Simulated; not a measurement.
**Single-point calculation of CH3AlOSi**

CH3AlOSi, computed with RKS PBE0-D4/def2-TZVPP.

The geometry comes from this level: PBE0-D4/def2-TZVP.

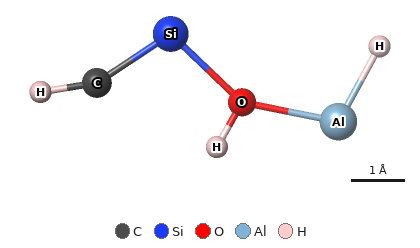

Fig. 1: The structure (ball-and-stick view, seen on its broad side). Sticks mark near contacts.

## Summary

```json
{"quantity": "outcome", "value": "converged"}
{"quantity": "total energy", "value": "−17594.7038 eV"}
{"quantity": "mean-field energy", "value": "−17594.5609 eV"}
{"quantity": "dispersion energy", "value": "−0.1429 eV"}
{"quantity": "SCF solution under orbital rotations", "value": "stable"}
{"quantity": "HOMO", "value": "−5.50 eV"}
{"quantity": "LUMO", "value": "−4.06 eV"}
{"quantity": "hardware", "value": "2 threads of Arm Neoverse V2, 23 GiB of memory available, shared host"}
{"quantity": "wall time", "value": "3 s (CPU time 5.8 s)"}
{"quantity": "peak memory", "value": "0.35 GiB"}
```

## The input
```yaml
crystal:
  periodic: [false, false, false]
  atoms:
    - {symbol: C, position_ang: [-1.260941, -2.198880, -0.619636]}
    - {symbol: Si, position_ang: [-1.575238, -0.598724, -0.233955]}
    - {symbol: O, position_ang: [0.133758, 0.119694, -0.025155]}
    - {symbol: Al, position_ang: [1.172942, 1.611904, 0.356710]}
    - {symbol: H, position_ang: [-1.513386, -3.217662, -0.873813]}
    - {symbol: H, position_ang: [0.729122, -0.626367, -0.194832]}
    - {symbol: H, position_ang: [0.161337, 2.847435, 0.635755]}
basis:
  gaussian: {orbitals: def2-TZVPP}
hamiltonian: {xc: pbe0, dispersion: d4}
output: {orbitals: {seedname: orbitals}}
```

Launch command:
```bash
dft run in.yaml --threads 2 --pin off --events-out ev --progress --plain --max-ram 4352MiB
```

## Log
```
Functional definition: PBE0
  name "PBE0"
  cite "Adamo & Barone, J. Chem. Phys. 110, 6158 (1999) doi:10.1063/1.478522"
  cite "Perdew, Burke & Ernzerhof, Phys. Rev. Lett. 77, 3865 (1996) doi:10.1103/PhysRevLett.77.3865"
  parent pbe
  parameter a = 0.25
  parameter kappa = 0.804
  parameter beta = 0.06672455060314922
  exchange = (1 - a)*pbe_x(kappa = kappa, mu = beta*pi^2/3) + a*exact_x
  correlation = pbe_c(beta = beta)
1099 factors; their error is unknown
mean field evaluation 1: about -17567.6367 eV, gradient 9.1e1 eV
mean field evaluation 2: about -17200.4930 eV, gradient 2.1e2 eV
mean field evaluation 4: about -17535.5542 eV, gradient 8.9e1 eV
mean field evaluation 8: about -17594.1246 eV, gradient 9.6e0 eV
mean field evaluation 16: about -17594.5608 eV, gradient 2.2e-1 eV
mean field -17594.56082935 eV, -646.5881844570 hartree, gradient 1.7e-5 eV, S^2 0.000000; 0 other end points of the search recorded, 0 dependent functions left out
reference -17594.56086063 eV, -646.5881856065 hartree; 22, 22 occupied and 166, 166 virtual orbitals, 1099 factors
Total energy: -17594.70376807 eV, -646.5934373581 hartree
```

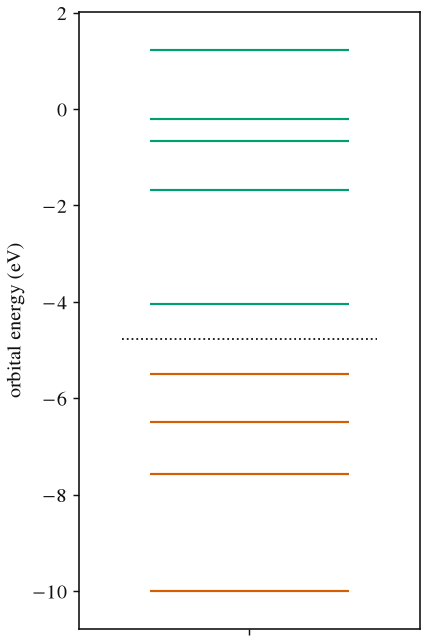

Fig. 2: Orbital energies near the frontier; the dotted line parts filled from empty levels, and levels within 0.02 eV of each other stand side by side. Highest filled −5.50 eV, lowest empty −4.06 eV, 1.44 eV apart.
